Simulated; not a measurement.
# Single-point calculation, with input and output: EuGe₂

EuGe₂ (6 atoms in the cell), computed with DFT PBE, scalar-relativistic, plane waves, PAW, spin-polarised.

The structure derives from a Materials Project entry. It belongs to a series of runs on one base structure; here: ferromagnetic, doubled cell. Figures and captions count atoms from 1; the log counts them from 0 in places.

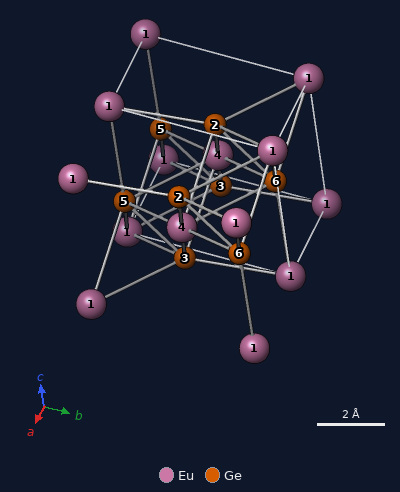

Figure 1. The structure (ball-and-stick view of the reduced cell, repeated 2 × 1 × 1, seen at an oblique angle; atoms are numbered from 1 in the order of the input). An atom can appear more than once, as a periodic image. Near neighbours in the periodic cell (some may lie outside the picture): Eu has 12 Ge at 3.31 Å; Ge has 6 Eu at 3.31 Å and 3 Ge at 2.55 Å.

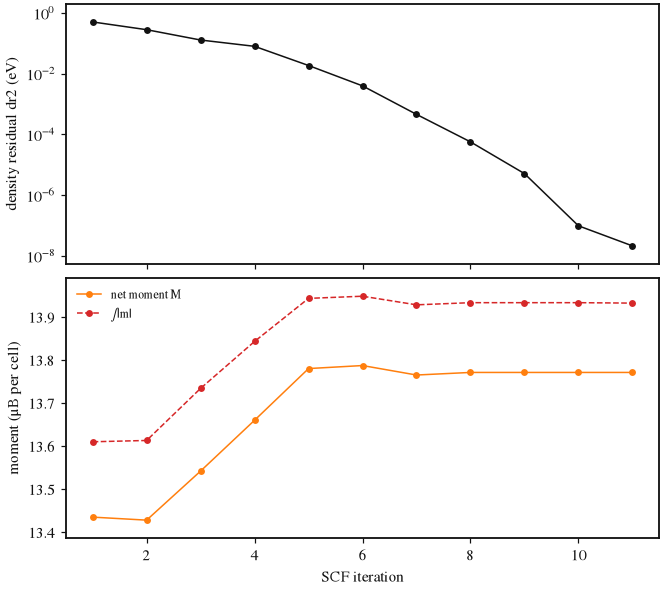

Figure 2. Convergence of the self-consistent field: density residual dr2 and magnetic moment against the SCF iteration. The residual falls at every step. The net moment goes from 13.4 to 13.8 μB per cell.

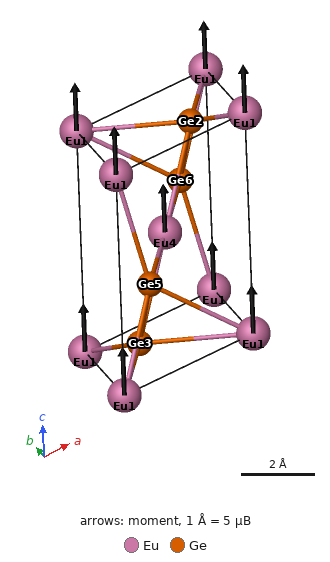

Figure 3. Magnetic moments of the sites as black arrows (ball-and-stick view of the reduced cell, seen slightly off an axis; atoms are numbered from 1 in the order of the input); small moments hardly show. The run is collinear, so the axis drawn is arbitrary. Site moments: Eu1, Eu4 (6.73 μB). They are counted near the atoms and needn't add up to the moment of the cell.

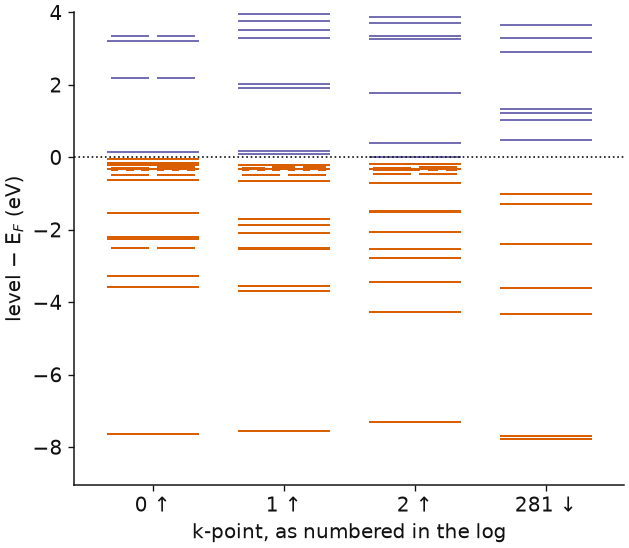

Figure 4. Kohn–Sham levels near the Fermi level (dotted) at the few k-points that the log prints; levels within 0.02 eV of each other stand side by side. The system is metallic on the full mesh.

These pictures come from the run below.

Input file
```yaml
crystal:
  lattice:
    - [4.4170788154, 0.0, 0.0]
    - [-2.2085394077, 3.8253024647, 4.214575887]
    - [0.0, 0.0, 8.429151774]
  atoms:
    - { symbol: Eu, position: [1.0, 1.0, 0.0], spin: 7.0 }
    - { symbol: Ge, position: [0.6666666667, 0.3333333333, 0.083152953] }
    - { symbol: Ge, position: [0.3333333333, 0.6666666667, 0.916847047] }
    - { symbol: Eu, position: [1.0, 1.0, 0.5], spin: 7.0 }
    - { symbol: Ge, position: [0.6666666667, 0.3333333333, 0.583152953] }
    - { symbol: Ge, position: [0.3333333333, 0.6666666667, 0.416847047] }
basis:
  ecutwfc: 420
  ecutrho_ratio: 4
kpoints:
  mp_grid: { grid: [10, 10, 10] }
hamiltonian:
  xc: pbe
scf:
  occupations: { method: gaussian, width: 0.05 }
output:
  forces: true
  stress: true
  eigenvalues: true
  populations: true
magnetization:
  spin_polarized: true
```

Run as:
```bash
dft run input.yaml --threads 2 --pin off --max-ram 2662MiB --backend cpu --events-out ev --progress --plain --runs-dir out
```

What the program printed
```
Eu: projections on atomic orbitals take those of the free atom [Kr 4d10] 4f7 5s2 5p6 5d0 6s2, of charge +0.00 (hamiltonian.pseudopotentials.projection_atoms); the dataset's partial waves leave at most 1.0e-3 of an orbital's norm unspanned inside its sphere
Engine: dft, aarch64-unknown-linux-gnu
Pseudopotentials: kind: paw
Pseudopotential: Eu, paw, valence charge 17, recommended cutoff 420 eV (normal), Eu.paw
Pseudopotential: Ge, paw, valence charge 14, recommended cutoff 420 eV (normal), Ge.paw
Functional definition: PBE
  parameter kappa = 0.804
  parameter beta = 0.06672455060314922
  exchange = pbe_x(kappa = kappa, mu = beta*pi^2/3)
  correlation = pbe_c(beta = beta)
Crystal: 6 atoms, lattice volume = 142.425 Å³
Basis set: ecut = 420 eV, 2777 PW (Γ), exchange–correlation on 60×90×120 points (8 copies of the dense FFT grid, shifted against one another)
Bands: 63, of which v1, the nominal top of the filled ones, is band 45 counted from 1 (44 counted from 0)
Symmetry: 8 space group operations
Space group: P-3m1 (ITA 164), of the structure as read, at distance tolerance 5.2e-5 Å
Magnetic group: BNS 164.85 (UNI 1315), of the structure as read, at distance tolerance 5.2e-5 Å
k-points: 282 of 1000
Non-local potential: Eu, projectors of the file, l = 0: 3, l = 1: 2, l = 2: 2, l = 3: 3
Non-local potential: Ge, projectors of the file, l = 0: 2, l = 1: 2, l = 2: 3, l = 3: 1
PAW form: soft (Blöchl's): semilocal exchange-correlation on the pseudo side does not see the compensation charge
PAW one-centre angular grid: Eu, 590 points (default); XC on 64 Gauss nodes
PAW one-centre angular grid: Ge, 590 points (default); XC on 64 Gauss nodes
Initial density: superposition of atomic densities (chi_scale 0.1, normalization cell)
Starting moments: Σ|m| = 14 μB on 2 of 6 sites
Initial wavefunctions: pseudopotential atomic-orbital guess
Functional: x = pbe(κ = 0.804, μ = 0.2195149727645171), c = pbe(β = 0.06672455060314922)
iter 1 solved again at ethr=5.26e-4 eV; its pass at ethr=1.00e-1 eV (dr2=4.74e-1 eV) is discarded
SCF iter   1: F=—  HF=-34714.601835 eV  |F-HF|=—  |Δ(HF+E_count)|=         —  Δρ=2.82e-2 (↑2.82e-2 ↓1.72e-2)  dr2=5.00e-1  dr2_m=5.64e-1  M=13.435 μB ∫|m|=13.610 μB  β_m=0.30  ethr=5.26e-4  ⟨swp⟩=7.3  Hψ=214352  notcnv=0  reapply=79
Mixer restart at iter 1: flushing history
preconditioner: auto → Kerker (q_TF=auto, 2.527 Å⁻¹)  [metal: Δε(μ)=0.003 eV  Ē_g=18.574 eV  σ=0.050 eV  W_gap=0.03  n_scr=40 (ndim 8)  ℏωp=28.9 eV  f_vac=0.000  D(μ)=8.34/eV (n_scr^D=84)]
spin=Collinear: Kerker preconditioning applied to the charge; magnetization (m = ρ↑ − ρ↓) channel mixes plain (no charge-response kernel on spin).
SCF iter   2: F=—  HF=-34715.012848 eV  |F-HF|=—  |Δ(HF+E_count)|=   4.11e-1  Δρ=1.91e-2 (↑1.91e-2 ↓1.25e-2)  dr2=2.78e-1  dr2_m=2.61e-1  M=13.428 μB ∫|m|=13.613 μB  β_m=0.53  ethr=5.26e-4  ⟨swp⟩=3.9  Hψ=84033  notcnv=0  defer=3
SCF iter   3: F=—  HF=-34715.639836 eV  |F-HF|=—  |Δ(HF+E_count)|=   6.27e-1  Δρ=1.12e-2 (↑1.12e-2 ↓3.49e-3)  dr2=1.27e-1  dr2_m=5.25e-2  M=13.542 μB ∫|m|=13.734 μB  β_m=0.65  ethr=3.09e-4  ⟨swp⟩=4.5  Hψ=89879  notcnv=0  defer=5
SCF iter   4: F=—  HF=-34715.935350 eV  |F-HF|=—  |Δ(HF+E_count)|=   2.96e-1  Δρ=5.72e-3 (↑5.72e-3 ↓1.78e-3)  dr2=7.88e-2  dr2_m=7.67e-3  M=13.660 μB ∫|m|=13.843 μB  β_m=0.82  ethr=1.42e-4  ⟨swp⟩=5.0  Hψ=103191  notcnv=0  defer=23
SCF iter   5: F=—  HF=-34716.039232 eV  |F-HF|=—  |Δ(HF+E_count)|=   1.04e-1  Δρ=2.28e-3 (↑2.28e-3 ↓1.16e-3)  dr2=1.84e-2  dr2_m=1.14e-3  M=13.780 μB ∫|m|=13.943 μB  β_m=0.71  ethr=8.76e-5  ⟨swp⟩=4.7  Hψ=117055  notcnv=0  defer=17
SCF iter   6: F=—  HF=-34716.032229 eV  |F-HF|=—  |Δ(HF+E_count)|=   7.00e-3  Δρ=7.43e-4 (↑6.75e-4 ↓7.43e-4)  dr2=3.93e-3  dr2_m=1.87e-4  M=13.787 μB ∫|m|=13.948 μB  β_m=0.86  ethr=2.04e-5  ⟨swp⟩=4.3  Hψ=103620  notcnv=0  defer=1
SCF iter   7: F=—  HF=-34716.032406 eV  |F-HF|=—  |Δ(HF+E_count)|=   1.77e-4  Δρ=4.23e-4 (↑4.23e-4 ↓2.12e-4)  dr2=4.53e-4  dr2_m=6.41e-5  M=13.765 μB ∫|m|=13.928 μB  β_m=0.93  ethr=4.37e-6  ⟨swp⟩=3.0  Hψ=75962  notcnv=0
SCF iter   8: F=—  HF=-34716.032630 eV  |F-HF|=—  |Δ(HF+E_count)|=   2.24e-4  Δρ=1.49e-4 (↑1.49e-4 ↓6.14e-5)  dr2=5.63e-5  dr2_m=6.13e-6  M=13.771 μB ∫|m|=13.933 μB  β_m=0.96  ethr=5.04e-7  ⟨swp⟩=4.5  Hψ=100613  notcnv=0
iter 9 solved again at ethr=5.93e-9 eV; its pass at ethr=6.26e-8 eV (dr2=5.34e-6 eV) is discarded
SCF iter   9: F=—  HF=-34716.031517 eV  |F-HF|=—  |Δ(HF+E_count)|=   1.11e-3  Δρ=4.48e-5 (↑4.48e-5 ↓1.87e-5)  dr2=5.08e-6  dr2_m=5.69e-7  M=13.771 μB ∫|m|=13.933 μB  β_m=0.98  ethr=5.93e-9  ⟨swp⟩=3.7  Hψ=139711  notcnv=0  defer=4
SCF iter  10: F=—  HF=-34716.031519 eV  |F-HF|=—  |Δ(HF+E_count)|=   2.00e-6  Δρ=6.80e-6 (↑6.80e-6 ↓3.49e-6)  dr2=9.72e-8  dr2_m=1.63e-8  M=13.771 μB ∫|m|=13.933 μB  β_m=0.99  ethr=5.65e-9  ⟨swp⟩=4.8  Hψ=93260  notcnv=0  defer=1
SCF iter  11: F=-34716.031519 eV  HF=-34716.031519 eV  |F-HF|=2.06e-8  |Δ(HF+E_count)|=   1.70e-7  Δρ=3.23e-6 (↑3.23e-6 ↓9.99e-7)  dr2=2.12e-8  dr2_m=3.21e-9  M=13.771 μB ∫|m|=13.932 μB  ethr=1.08e-10  ⟨swp⟩=5.1  Hψ=87568  notcnv=0
SCF 1 converged in 11 iterations: F = -34716.031519 eV  dr2 = 2.12e-8
  Residual-converged pass: ⟨swp⟩=2.5  Hψ=62966  notcnv=0  max |occ|·‖R‖ = 6.7e-6 eV (tolerance 6.7e-6 eV)  dr2=2.13e-8  dr2_m=3.24e-9  dr2_onsite=1.68e-8  max |Δocc| = 2.5e-9
  greatest PAW one-centre occupation: 0.999 electrons in one spin orbital (limit 2), on the Eu atom at site 3 (counted from 0), in its partial waves of l = 0
the search or the solves at the SCF's close seem to have found levels that the self-consistency loop had missed (the run counts 8). By its estimate they hold under 1e-12 electrons; where the run keeps them, the occupations were computed again with them
SCF converged after 11 iterations
Magnetization: 13.7706 μB (51.8853 up, 38.1147 down)
Absolute magnetization: 13.9294 μB (∫|ρ↑−ρ↓|, with the PAW one-centre terms)
Spin contamination: 0.1204 ħ² per cell (⟨S²⟩ above its minimum at these occupations)
Per-site moments (μB) at R_I (Å): [(6.734114057537467, 1.3642333023356705), (-0.013941782606102578, 1.0519589255561999), (-0.013941782606102264, 1.0519589255561999), (6.734114057537464, 1.3642333023356703), (-0.013941782606102468, 1.0519589255561999), (-0.013941782606102267, 1.0519589255561999)]
Free energy (F): -34716.031519 eV
Harris-Foulkes:  -34716.031519 eV  (|F-HF|=2.06e-8)
Internal energy: -34716.026817 eV  (E = F + TS)
E sigma→0 (E₀):  -34716.029168 eV
Entropy (-TS):   -0.004702 eV (-0.784 meV/atom)
Fermi energy:    11.159860 eV
--- Per-component energies (eV) ---
  E_band       = -455.977330
  E_kinetic    = 1155.249049
  E_local      = -12864.624822  (includes V_loc(G=0)·N_el)
  E_nonlocal   = 2600.315785
  E_hartree    = 5499.311378
  E_xc         = -662.326001
  E_vxc        = -671.312907  (∫ρ·V_xc dr)
  E_paw        = -20841.666106  (= ΣΔE_a)
  E_vpaw       = -1674.234006  (= ΣTr[D̂ρ^β])
  E_aug_tail   = 0.001218  (compensation charges beyond the density's cutoff)
  E_ewald      = -9602.287318
  E_smearing   = -0.004702  (= −TS)
  E_closure    = -0.000000  (closes the sum)
  Σ components = -34716.031519   (vs F -34716.031519, Δ=0.00e0)
--- Forces (eV/Å), atoms counted from 1 ---
  atom   1  Eu    -0.00000000     0.00000000     0.00000000
  atom   2  Ge     0.00000000     0.00170722     0.00090229
  atom   3  Ge     0.00000000    -0.00170722    -0.00090229
  atom   4  Eu    -0.00000000     0.00000000     0.00000000
  atom   5  Ge     0.00000000     0.00170722     0.00090229
  atom   6  Ge     0.00000000    -0.00170722    -0.00090229
  max |Σ_I F_I| component: 6.94e-18 eV/Å
--- Stress (GPa, compression-positive) ---
        0.143170       0.000000       0.000000
        0.000000       0.167365      -0.000289
        0.000000      -0.000289       0.041084
  P = ⅓ Tr σ = 0.1172 GPa (1.172 kbar)
--- Band table (eV; the first three rows and the last of 564) ---
  k-point 0 ↑: bands = ["-30.0932", "-30.0850", "-13.3893", "-13.3856", "-13.3270", "-13.3270", "-13.2824", "-13.2745", "-13.2657", "-13.2532", "-13.2530", "-13.2342", "-13.2339", "-13.2339", "-13.1898", "-13.1671", "-13.1669", "-13.1621", "-13.1591", "-13.1467", "-13.1341", "-13.1237", "-8.9536", "-8.8748", "-8.8360", "-8.7830", "-8.7761", "-8.7753", "-0.3068", "1.5504", "3.5153", "7.5772", "7.8707", "8.6649", "8.6658", "8.9169", "8.9658", "9.6282", "10.5217", "10.6708", "10.6721", "10.7959", "10.7979", "10.7980", "10.8012", "10.8055", "10.8101", "10.8327", "10.8721", "10.8805", "10.9443", "10.9902", "11.1220", "11.3009", "13.3481", "13.3493", "14.3594", "14.4991", "14.4993", "15.1750", "15.3774", "15.4705", "15.4712"]
  k-point 1 ↑: bands = ["-30.0930", "-30.0852", "-13.3882", "-13.3844", "-13.3296", "-13.3288", "-13.2825", "-13.2763", "-13.2654", "-13.2533", "-13.2529", "-13.2352", "-13.2310", "-13.2299", "-13.1889", "-13.1676", "-13.1667", "-13.1634", "-13.1593", "-13.1490", "-13.1331", "-13.1238", "-8.9515", "-8.8731", "-8.8397", "-8.7830", "-8.7792", "-8.7757", "-0.2641", "1.4930", "3.6021", "7.4821", "7.6116", "8.6330", "8.6576", "9.0674", "9.2969", "9.4613", "10.4974", "10.6746", "10.6806", "10.7968", "10.7991", "10.8018", "10.8020", "10.8045", "10.8116", "10.8344", "10.8725", "10.8834", "10.8924", "10.9509", "11.2489", "11.3443", "13.0647", "13.1948", "14.4485", "14.6886", "14.9209", "15.1244", "15.2971", "15.3627", "15.4604"]
  k-point 2 ↑: bands = ["-30.0924", "-30.0858", "-13.3851", "-13.3809", "-13.3365", "-13.3339", "-13.2829", "-13.2797", "-13.2644", "-13.2541", "-13.2520", "-13.2376", "-13.2234", "-13.2201", "-13.1865", "-13.1691", "-13.1671", "-13.1662", "-13.1599", "-13.1547", "-13.1311", "-13.1241", "-8.9452", "-8.8676", "-8.8503", "-8.7878", "-8.7830", "-8.7768", "-0.1402", "1.3376", "3.8436", "6.8842", "7.7115", "8.3819", "8.6254", "9.0946", "9.6575", "9.6824", "10.4399", "10.6948", "10.7032", "10.7979", "10.7996", "10.8038", "10.8049", "10.8125", "10.8188", "10.8364", "10.8419", "10.8754", "10.8943", "10.9805", "11.1651", "11.5423", "12.9232", "12.9463", "14.4167", "14.5188", "14.8612", "15.0432", "15.2514", "15.4785", "15.6077"]
  k-point 281 ↓: bands = ["-27.0583", "-27.0530", "-13.4169", "-13.4159", "-13.3483", "-13.3479", "-13.3070", "-13.3062", "-13.2695", "-13.2690", "-13.2338", "-13.2315", "-13.1989", "-13.1984", "-13.1633", "-13.1614", "-13.1607", "-13.1603", "-13.1571", "-13.1558", "-13.1342", "-13.1330", "-6.7403", "-6.6774", "-6.6187", "-6.5966", "-6.5555", "-6.5521", "1.5564", "1.6162", "3.3788", "3.4624", "6.8331", "7.5544", "8.7672", "9.8787", "10.1398", "11.6379", "12.1898", "12.3713", "12.4844", "14.0771", "14.4559", "14.8158", "15.2079", "15.2742", "15.3337", "15.3960", "15.4259", "15.4451", "15.4785", "15.4812", "15.5099", "15.5277", "15.5373", "15.6661", "15.6834", "15.7530", "15.8602", "15.9254", "16.3871", "16.8467", "17.1414"]
--- Löwdin populations: 6 sites ---
  site symbol       q [e]    m [muB]
     0     Eu     16.8759     6.9311
     1     Ge     14.0330    -0.0262
     2     Ge     14.0330    -0.0262
     3     Eu     16.8759     6.9311
     4     Ge     14.0330    -0.0262
     5     Ge     14.0330    -0.0262
  spilling = 0.001289 (of n_electrons = 90.000000)
```

File populations.tsv
```
# site	symbol	l	j	q_up	q_dn
# orbitals = lowdin
# n_electrons = 90.000000
# spilling = 0.001289
# projection_atom_Eu: [Kr 4d10] 4f7 5s2 5p6 5d0 6s2
0	Eu	0_5S	-	0.974081	0.978317
0	Eu	0_6S	-	0.178371	0.161707
0	Eu	1_5P	-	2.990178	2.985354
0	Eu	2_5D	-	0.993705	0.818228
0	Eu	3_4F	-	6.767199	0.028806
1	Ge	0_4S	-	0.682153	0.693203
1	Ge	1_4P	-	1.322936	1.338276
1	Ge	2_3D	-	4.998309	4.998158
2	Ge	0_4S	-	0.682153	0.693203
2	Ge	1_4P	-	1.322936	1.338276
2	Ge	2_3D	-	4.998309	4.998158
3	Eu	0_5S	-	0.974081	0.978317
3	Eu	0_6S	-	0.178371	0.161707
3	Eu	1_5P	-	2.990178	2.985354
3	Eu	2_5D	-	0.993705	0.818228
3	Eu	3_4F	-	6.767199	0.028806
4	Ge	0_4S	-	0.682153	0.693203
4	Ge	1_4P	-	1.322936	1.338276
4	Ge	2_3D	-	4.998309	4.998158
5	Ge	0_4S	-	0.682153	0.693203
5	Ge	1_4P	-	1.322936	1.338276
5	Ge	2_3D	-	4.998309	4.998158
```

Summary

```tsv
quantity	value
outcome	converged
space group (tolerance 0.01 Å)	P6/mmm (191)
electrons treated	90
free energy	−34716.0315 eV
Fermi energy	11.160 eV
gap on the k-point mesh	none (metallic)
net moment of the cell	13.77 μB
integrated absolute moment	13.93 μB
pressure	0.12 GPa
largest force (length of the vector)	0.002 eV/Å
hardware	2 threads of Arm Neoverse V1, 24 GiB of memory available, shared host
wall time	6 min (CPU time 12 min)
peak memory	2.1 GiB
```
